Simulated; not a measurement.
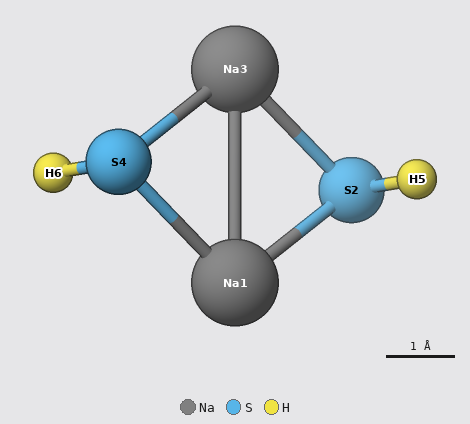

Fig. 1: The structure as given in the input (ball-and-stick view, seen at a tilt; atoms are numbered from 1 in the order of the input). Sticks mark near contacts. Bond lengths as drawn: H–S 1.35 Å, Na–Na 3.21 Å and Na–S 2.65 Å.

## Run report: Na$_{2}$H$_{2}$S$_{2}$, single-point calculation

System: Na$_{2}$H$_{2}$S$_{2}$ ((NaSH)2 ring).
Method: RKS PBE0-D4/def2-SVP.

The geometry comes from this level: PBE0-D4/def2-SVP.

Input file:
```yaml
crystal:
  periodic: [false, false, false]
  atoms:
    - {symbol: Na, position_ang: [1.207996, 1.027492, 0.231604]}
    - {symbol: S, position_ang: [0.945100, -0.714792, -1.754145]}
    - {symbol: Na, position_ang: [-1.206189, -1.029943, -0.230851]}
    - {symbol: S, position_ang: [-0.945099, 0.714893, 1.752813]}
    - {symbol: H, position_ang: [0.410315, 0.119823, -2.674373]}
    - {symbol: H, position_ang: [-0.412114, -0.117483, 2.674951]}
basis:
  gaussian: {orbitals: def2-SVP, initial_orbitals: start.molden}
hamiltonian: {xc: pbe0, dispersion: d4}
output: {orbitals: {seedname: orbitals}}
```

Hardware: 4 threads of Arm Neoverse V1, 23 GiB of memory available, shared host.

Launch command:
```bash
dft run in.yaml --threads 4 --pin off --events-out ev --progress --plain --max-ram 3916MiB
```

Output:
```
Functional definition: PBE0
  name "PBE0"
  cite "Adamo & Barone, J. Chem. Phys. 110, 6158 (1999) doi:10.1063/1.478522"
  cite "Perdew, Burke & Ernzerhof, Phys. Rev. Lett. 77, 3865 (1996) doi:10.1103/PhysRevLett.77.3865"
  parent pbe
  parameter a = 0.25
  parameter kappa = 0.804
  parameter beta = 0.06672455060314922
  exchange = (1 - a)*pbe_x(kappa = kappa, mu = beta*pi^2/3) + a*exact_x
  correlation = pbe_c(beta = beta)
696 factors; integrals over basis functions are off by at most 6.1e-4 eV
mean field evaluation 1: about -30516.4774 eV, gradient 3.7e-1 eV
mean field evaluation 2: about -30516.5458 eV, gradient 2.5e-4 eV
mean field evaluation 4: about -30516.5458 eV, gradient 1.2e-5 eV
mean field evaluation 8: about -30516.4774 eV, gradient 4.7e-1 eV
mean field evaluation 16: about -30516.5458 eV, gradient 8.8e-5 eV
mean field -30516.54580273 eV, -1121.4623733925 hartree, gradient 1.2e-5 eV, S^2 0.000000; 1 other end points of the search recorded, 0 dependent functions left out
reference -30516.54584970 eV, -1121.4623751187 hartree; 28, 28 occupied and 48, 48 virtual orbitals, 696 factors
Total energy: -30516.65970864 eV, -1121.4665593575 hartree
```

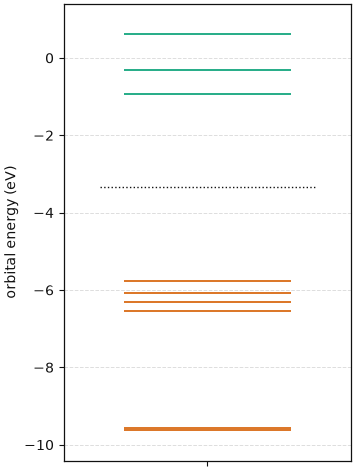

Fig. 2: Orbital energies near the frontier; the dotted line parts filled from empty levels, and levels within 0.02 eV of each other stand side by side. Highest filled −5.77 eV, lowest empty −0.92 eV, 4.85 eV apart.

Summary:

| quantity | value |
| --- | --- |
| outcome | converged |
| total energy | −30516.6597 eV |
| mean-field energy | −30516.5458 eV |
| dispersion energy | −0.1139 eV |
| SCF solution under orbital rotations | stable |
| HOMO | −5.77 eV |
| LUMO | −0.92 eV |
| wall time | 1.4 s (CPU time 3.7 s) |
| peak memory | 0.14 GiB |
